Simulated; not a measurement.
**Density-of-states calculation of ThIrSi (part 1 of 2)**

ThIrSi (I4₁md, 6 atoms in the cell), computed with DFT PBEsol+U by linear response, scalar-relativistic, plane waves, PAW, no spin polarisation.

The structure derives from a Materials Project entry. It belongs to a series of runs on one base structure; here: U by self-consistent. Figures and captions count atoms from 1; the log counts them from 0 in places.

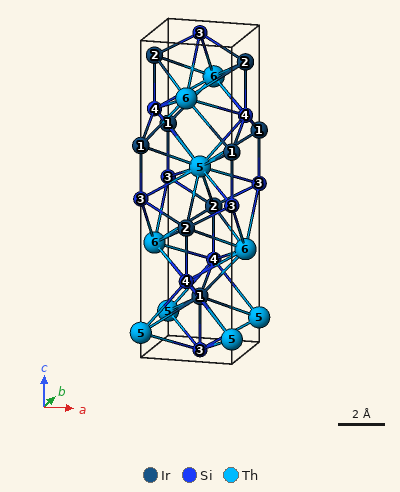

Fig. 1: The structure as given in the input (ball-and-stick view of the cell 2 times as large as that of the calculation, set on its symmetry axes, seen slightly off an axis; atoms are numbered from 1 in the order of the input).

The input:
```yaml
crystal:
  lattice:
    - [-2.0944699796, 2.0944699796, 7.2019379542]
    - [2.0944699796, -2.0944699796, 7.2019379542]
    - [2.0944699796, 2.0944699796, -7.2019379542]
  atoms:
    - { symbol: Ir, position: [0.6687182757, 0.6687182757, 0.0] }
    - { symbol: Ir, position: [0.4187182757, 0.9187182757, 0.5] }
    - { symbol: Si, position: [0.5002862998, 0.5002862998, 0.0] }
    - { symbol: Si, position: [0.2502862998, 0.7502862998, 0.5] }
    - { symbol: Th, position: [0.0779954246, 0.0779954246, 0.0] }
    - { symbol: Th, position: [0.8279954246, 0.3279954246, 0.5] }
basis:
  ecutwfc: 420
  ecutrho_ratio: 4
kpoints:
  mp_grid: { grid: [8, 8, 8] }
hamiltonian:
  xc: pbesol
  hubbard:
    sites: [{ species: Th, l: f, u_eff: self-consistent }]
    lr: { qmesh: [2, 2, 2], max_cycles: 8 }
scf:
  occupations: { method: gaussian, width: 0.05 }
output:
  forces: true
  stress: true
  eigenvalues: true
  populations: true
  hubbard: { sites: [{ species: Th, l: f }] }
  dos: { projected: true, de: 0.02 }
  write_density: true
  write_potential: true
  elf: true
  volumetric_format: npy
```

Command:
```bash
dft run input.yaml --threads 8 --pin off --max-ram 12288MiB --backend cpu --events-out ev --progress --plain --runs-dir out
```

What the program printed:
```
Warning: output.stress: scf.convergence.dr2_threshold = 1e-7 eV (the SCF's general default) is looser than the 6e-10 eV advised for a printed stress (1e-10 eV for each atom of the cell: 6). What an SCF threshold leaves in a stress goes as its square root, and in the free energy as the threshold itself, and one threshold admits the most on a small cell: of the crystals measured, under no hybrid functional and no lock of the moments, on runs that ended without the residual-converged pass, on stresses that held no estimate of that error, the worst erred by over 100 MPa in a component at 1e-7 eV an atom and by under 5 at 1e-10. Set scf.convergence.dr2_threshold to 6e-10 eV or tighter. The threshold is an SCF's pass mark: one that does not reach it within its budget of iterations ends unconverged, or closes short of it on a stop that the run arms, and scf.convergence.dr2_threshold's page says what that costs each kind of run
basis.fft_grid_basis auto: the FFT boxes are laid along the combinations [[1, -1, 0], [0, 1, 0], [1, 0, 1]] of the cell's own vectors, 5.924, 7.787 and 4.189 Å long. The dense box has 40×54×30 points. Along the cell's own vectors, as sized, it would have 54×54×54, 2.43 times as many. Of the 8 symmetry operations that the crystal satisfies within crystal.symmetry.tolerance (time reversal apart; of a slab, those that keep its plane) the dense box along the cell's own vectors carries 8, and the one as laid loses 7 of those. basis.fft_grid_basis: typed keeps the cell's own vectors: state it where this run's energies or levels are differenced outside the engine with another run's, or held beside a run that keeps those vectors. Those combinations have planes normal to reciprocal vector 3, as the cell's own vectors have. Each planar average written beside output.write_density, output.write_potential has a row for each plane of the box: 30. The volumetric files lie along those combinations, not along the cell's own vectors: a cube or XSF file states them, and fields.json those of NumPy files.
Ir: projections on atomic orbitals take those of the free atom [Kr 4d10 4f14] 5s2 5p6 5d7 6s2, of charge +0.00 (hamiltonian.pseudopotentials.projection_atoms); the dataset's partial waves leave at most 8.4e-5 of an orbital's norm unspanned inside its sphere
Si: projections on atomic orbitals take those of the free atom [Ne] 3s2 3p2, of charge +0.00 (hamiltonian.pseudopotentials.projection_atoms); the dataset's partial waves leave at most 6.1e-8 of an orbital's norm unspanned inside its sphere
Th: projections on atomic orbitals take those of the free atom [Xe 4f14 5d10] 5f0 6s2 6p6 6d2 7s2, of charge +0.00 (hamiltonian.pseudopotentials.projection_atoms); the dataset's partial waves leave at most 9.8e-5 of an orbital's norm unspanned inside its sphere
Engine: dft, aarch64-unknown-linux-gnu
Pseudopotentials: kind: paw
Pseudopotential: Ir, paw, valence charge 17, recommended cutoff 420 eV (normal), Ir.paw
Pseudopotential: Si, paw, valence charge 4, recommended cutoff 420 eV (normal), Si.paw
Pseudopotential: Th, paw, valence charge 12, recommended cutoff 420 eV (normal), Th.paw
Functional definition: PBEsol
  exchange = pbesol_x
  correlation = pbesol_c
davidson cushion auto → on  (block headroom 7 < Hubbard manifold empty extent 14; pin scf.eigensolver.cushion to override)
LR-U cycle 1: input U_eff = [0.000, 0.000] eV
Crystal: 6 atoms, lattice volume = 126.374 Å³
Basis set: ecut = 420 eV, 2437 PW (Γ), FFT grids on a1−a2, a2, a1+a3, exchange–correlation on 80×108×60 points (8 copies of the dense FFT grid, shifted against one another)
Bands: 40, of which v1, the nominal top of the filled ones, is band 33 counted from 1 (32 counted from 0)
Symmetry: 8 space group operations
Space group: I41md (ITA 109), of the structure as read, at distance tolerance 5.0e-5 Å
k-points: 59 of 512 (time reversal used)
Non-local potential: Ir, projectors of the file, l = 0: 3, l = 1: 2, l = 2: 2, l = 3: 1
Non-local potential: Si, projectors of the file, l = 0: 2, l = 1: 2, l = 2: 2
Non-local potential: Th, projectors of the file, l = 0: 3, l = 1: 2, l = 2: 2, l = 3: 3
PAW form: soft (Blöchl's): semilocal exchange-correlation on the pseudo side does not see the compensation charge
PAW frozen core: Ir, regenerated for the run's functional, and the local potential with it (the file was generated under x = pbe(κ = 0.804, μ = 0.2195149727645171), c = pbe(β = 0.06672455060314922))
PAW frozen core: Si, regenerated for the run's functional, and the local potential with it (the file was generated under x = pbe(κ = 0.804, μ = 0.2195149727645171), c = pbe(β = 0.06672455060314922))
PAW frozen core: Th, regenerated for the run's functional, and the local potential with it (the file was generated under x = pbe(κ = 0.804, μ = 0.2195149727645171), c = pbe(β = 0.06672455060314922))
PAW one-centre angular grid: Ir, 590 points (default); XC on 64 Gauss nodes
PAW one-centre angular grid: Si, 110 points (default); XC on 64 Gauss nodes
PAW one-centre angular grid: Th, 590 points (default); XC on 64 Gauss nodes
Initial density: superposition of atomic densities (chi_scale 0.1, normalization cell, long waves of neutral atoms under a Hubbard term (reshape's long-wave potential 0.00 eV rms, cloud 3.47 Å wide))
Initial wavefunctions: pseudopotential atomic-orbital guess
Functional: x = pbesol(κ = 0.804, μ = 0.12345679012345678), c = pbesol(β = 0.046)
iter 1 solved again at ethr=1.40e-2 eV; its pass at ethr=1.00e-1 eV (dr2=9.22e0 eV) is discarded
SCF iter   1: F=—  HF=-50960.832709 eV  |F-HF|=—  |Δ(HF+E_count)|=         —  Δρ=7.08e-2  dr2=9.22e0  ethr=1.40e-2  ⟨swp⟩=2.7  Hψ=13020  notcnv=0
preconditioner: auto → Kerker (q_TF=auto, 2.448 Å⁻¹)  [metal: Δε(μ)=0.005 eV  Ē_g=8.375 eV  σ=0.050 eV  W_gap=0.06  n_scr=32 (ndim 8)  ℏωp=22.4 eV  f_vac=0.000  D(μ)=7.88/eV (n_scr^D=62)]
iter 2 solved again at ethr=1.04e-3 eV; its pass at ethr=1.40e-2 eV (dr2=6.87e-1 eV) is discarded
SCF iter   2: F=—  HF=-50959.402994 eV  |F-HF|=—  |Δ(HF+E_count)|=    1.43e0  Δρ=1.88e-2  dr2=8.36e-1  ethr=1.04e-3  ⟨swp⟩=6.0  Hψ=13006  notcnv=0  defer=20
eigensolver tolerance schedule calibrated: the retry pair's looser diagonalisation under-reported the residual by θ = 0.18 (0.16/decade); ethr = c·dr2/N_el runs at the constant in force after the calibration composes with the one it found (an armed cap, an earlier calibration), c = 4.0e-2
SCF iter   3: F=—  HF=-50959.314745 eV  |F-HF|=—  |Δ(HF+E_count)|=   8.82e-2  Δρ=1.15e-2  dr2=2.37e-1  ethr=5.10e-4  ⟨swp⟩=3.8  Hψ=5533  notcnv=0
SCF iter   4: F=—  HF=-50959.290326 eV  |F-HF|=—  |Δ(HF+E_count)|=   2.44e-2  Δρ=6.10e-3  dr2=9.56e-2  ethr=1.45e-4  ⟨swp⟩=5.4  Hψ=8532  notcnv=0
SCF iter   5: F=—  HF=-50959.276294 eV  |F-HF|=—  |Δ(HF+E_count)|=   1.40e-2  Δρ=7.48e-4  dr2=1.11e-3  ethr=5.83e-5  ⟨swp⟩=4.7  Hψ=7041  notcnv=0
SCF iter   6: F=—  HF=-50959.276382 eV  |F-HF|=—  |Δ(HF+E_count)|=   8.80e-5  Δρ=2.23e-4  dr2=8.65e-5  ethr=6.80e-7  ⟨swp⟩=5.5  Hψ=7907  notcnv=0
SCF iter   7: F=—  HF=-50959.276366 eV  |F-HF|=—  |Δ(HF+E_count)|=   1.57e-5  Δρ=6.58e-5  dr2=1.02e-5  ethr=5.28e-8  ⟨swp⟩=4.0  Hψ=6261  notcnv=0
SCF iter   8: F=—  HF=-50959.276365 eV  |F-HF|=—  |Δ(HF+E_count)|=   1.32e-6  Δρ=2.00e-5  dr2=6.94e-7  ethr=6.25e-9  ⟨swp⟩=4.8  Hψ=6037  notcnv=0
SCF iter   9: F=—  HF=-50959.276365 eV  |F-HF|=—  |Δ(HF+E_count)|=   9.56e-8  Δρ=2.36e-6  dr2=7.16e-9  ethr=4.23e-10  ⟨swp⟩=4.2  Hψ=7036  notcnv=0
SCF iter  10: F=—  HF=-50959.276365 eV  |F-HF|=—  |Δ(HF+E_count)|=   2.45e-9  Δρ=1.74e-6  dr2=7.34e-9  ethr=4.37e-12  ⟨swp⟩=5.5  Hψ=8701  notcnv=0
SCF iter  11: F=—  HF=-50959.276365 eV  |F-HF|=—  |Δ(HF+E_count)|=   1.13e-9  Δρ=2.76e-7  dr2=1.98e-10  ethr=4.37e-12  ⟨swp⟩=3.3  Hψ=5681  notcnv=0
SCF iter  12: F=-50959.276365 eV  HF=-50959.276365 eV  |F-HF|=1.46e-11  |Δ(HF+E_count)|=  1.46e-11  Δρ=7.19e-8  dr2=7.52e-12  ethr=1.56e-12 (applied; sched 1.00e-12)  ⟨swp⟩=4.3  Hψ=5109  notcnv=0
SCF 1 converged in 12 iterations: F = -50959.276365 eV  dr2 = 7.52e-12
  greatest PAW one-centre occupation: 1.000 electrons in one spin orbital (limit 2), on the Ir atom at site 1 (counted from 0), in its partial waves of l = 0
NSCF: frozen V_eff on 59 k-points
NSCF: frozen V_eff on 300 k-points
DFPT response loops at q = (0, 0, -0.5) (fractional): preconditioner auto → Kerker (q_TF=auto, 2.448 Å⁻¹) (partly filled bands, converged f_vac=0.000); β = 1.00, the filter's whole step (`scf.mixing.beta` (0.50) is not read by the response loops under this deck's `scf.mixing.preconditioner`; to damp them name `kerker` or `kerker_dos`, under which they read `scf.mixing.beta`, and type it under 1.00, their step now; both keys bind the ground state too); Broyden in place of MSR1
NSCF: frozen V_eff on 300 k-points
DFPT response loops at q = (0, -0.5, 0) (fractional): mixed as the last ones told, above
NSCF: frozen V_eff on 95 k-points
DFPT response loops at q = (0, 0, 0) (fractional): mixed as the last ones told, above
NSCF: frozen V_eff on 190 k-points
DFPT response loops at q = (-0.5, -0.5, -0.5) (fractional): mixed as the last ones told, above
LR-U cycle 1: largest |computed − input| of the U and V asked for = 2.1390 eV
LR-U cycle 2: input U_eff = [2.139, 2.139] eV
Initial density: handed on by an earlier stage of this run
Initial wavefunctions: pseudopotential atomic-orbital guess (no wavefunctions were taken with the density)
iter 1 solved again at ethr=3.44e-4 eV; its pass at ethr=1.00e-1 eV (dr2=2.27e-1 eV) is discarded
SCF iter   1: F=—  HF=-50958.269205 eV  |F-HF|=—  |Δ(HF+E_count)|=         —  Δρ=8.35e-3  dr2=2.02e-1  ethr=3.44e-4  ⟨swp⟩=6.0  Hψ=17524  notcnv=0
preconditioner: auto → Kerker (q_TF=auto, 2.448 Å⁻¹)  [metal: Δε(μ)=0.002 eV  Ē_g=8.929 eV  σ=0.050 eV  W_gap=0.03  n_scr=32 (ndim 8)  ℏωp=22.4 eV  f_vac=0.000  D(μ)=5.50/eV (n_scr^D=50)]
SCF iter   2: F=—  HF=-50958.234948 eV  |F-HF|=—  |Δ(HF+E_count)|=   3.43e-2  Δρ=3.99e-3  dr2=3.58e-2  ethr=3.06e-4  ⟨swp⟩=4.2  Hψ=5749  notcnv=0  defer=65
SCF iter   3: F=—  HF=-50958.226350 eV  |F-HF|=—  |Δ(HF+E_count)|=   8.60e-3  Δρ=1.34e-3  dr2=3.62e-3  ethr=5.42e-5  ⟨swp⟩=5.6  Hψ=7433  notcnv=0  defer=8
iter 4 solved again at ethr=3.35e-7 eV; its pass at ethr=5.49e-6 eV (dr2=2.21e-4 eV) is discarded
SCF iter   4: F=—  HF=-50958.224690 eV  |F-HF|=—  |Δ(HF+E_count)|=   1.66e-3  Δρ=3.63e-4  dr2=2.12e-4  ethr=3.35e-7  ⟨swp⟩=4.1  Hψ=12525  notcnv=0
SCF iter   5: F=—  HF=-50958.224662 eV  |F-HF|=—  |Δ(HF+E_count)|=   2.77e-5  Δρ=1.40e-4  dr2=5.00e-5  ethr=3.21e-7  ⟨swp⟩=4.8  Hψ=6120  notcnv=0
SCF iter   6: F=—  HF=-50958.224654 eV  |F-HF|=—  |Δ(HF+E_count)|=   7.72e-6  Δρ=2.24e-5  dr2=1.01e-6  ethr=7.57e-8  ⟨swp⟩=3.9  Hψ=5440  notcnv=0
SCF iter   7: F=—  HF=-50958.224655 eV  |F-HF|=—  |Δ(HF+E_count)|=   4.27e-7  Δρ=1.55e-5  dr2=6.62e-7  ethr=1.53e-9  ⟨swp⟩=5.0  Hψ=8133  notcnv=0
SCF iter   8: F=—  HF=-50958.224655 eV  |F-HF|=—  |Δ(HF+E_count)|=   1.25e-7  Δρ=2.27e-6  dr2=1.04e-8  ethr=1.00e-9  ⟨swp⟩=3.9  Hψ=5531  notcnv=0
SCF iter   9: F=—  HF=-50958.224655 eV  |F-HF|=—  |Δ(HF+E_count)|=   4.38e-9  Δρ=1.55e-6  dr2=6.74e-9  ethr=1.57e-11  ⟨swp⟩=5.1  Hψ=7585  notcnv=0
SCF iter  10: F=—  HF=-50958.224655 eV  |F-HF|=—  |Δ(HF+E_count)|=   1.36e-9  Δρ=1.48e-7  dr2=2.40e-11  ethr=1.02e-11  ⟨swp⟩=3.7  Hψ=5219  notcnv=0
SCF iter  11: F=-50958.224655 eV  HF=-50958.224655 eV  |F-HF|=1.46e-11  |Δ(HF+E_count)|=  4.37e-11  Δρ=6.55e-8  dr2=9.16e-12  ethr=1.67e-12 (applied; sched 1.00e-12)  ⟨swp⟩=3.9  Hψ=5399  notcnv=0
SCF 2 converged in 11 iterations: F = -50958.224655 eV  dr2 = 9.16e-12
NSCF: frozen V_eff on 59 k-points
NSCF: frozen V_eff on 300 k-points
DFPT response loops at q = (0, 0, -0.5) (fractional): mixed as the last ones told, above
NSCF: frozen V_eff on 300 k-points
DFPT response loops at q = (0, -0.5, 0) (fractional): mixed as the last ones told, above
NSCF: frozen V_eff on 95 k-points
DFPT response loops at q = (0, 0, 0) (fractional): mixed as the last ones told, above
NSCF: frozen V_eff on 190 k-points
DFPT response loops at q = (-0.5, -0.5, -0.5) (fractional): mixed as the last ones told, above
LR-U cycle 2: largest |computed − input| of the U and V asked for = 0.2453 eV
LR-U cycle 3: input U_eff = [1.894, 1.894] eV
iter 1 solved again at ethr=3.17e-6 eV; its pass at ethr=1.00e-1 eV (dr2=2.09e-3 eV) is discarded
```

Run time: the run behind this (6 atoms in its input) needed 6.8 min of wall time on 8 threads of Arm Neoverse V2, with a peak memory of 2.2 GiB. The host was shared, and the program was a development build.
